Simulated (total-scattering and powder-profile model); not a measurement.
# V₂MoO₈: one structure, two pair distribution functions

V₂MoO₈ (space group C2/m, No. 12), with a = 19.519 Å, b = 3.776 Å, c = 3.909 Å and β = 90.1° (computed by DFT). Both functions were computed from this structure, cut at Q = 40 Å⁻¹.

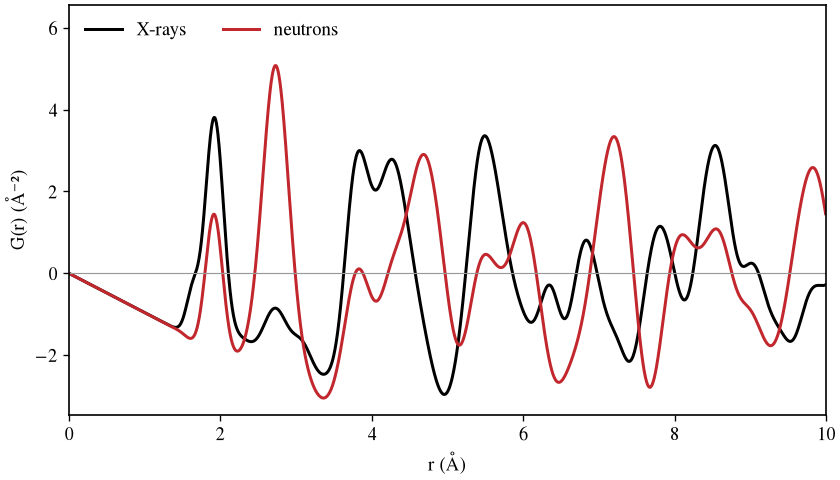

Every pair of atoms contributes at the same distance to both curves, but not with the same weight, since it counts by the product of what both atoms scatter. Mo–Mo pairs, nearest at 3.78 Å, have a weight of 9.24 with X-rays and 1.99 with neutrons (1 would be a pair of average scatterers). X-rays weigh atoms by their electrons (Mo 42, V 23 and O 8), neutrons by nuclear scattering lengths (Mo 6.7 fm, V −0.4 fm and O 5.8 fm). The structure is taken as given: this run doesn't tell whether it is the form that the compound takes at room conditions.
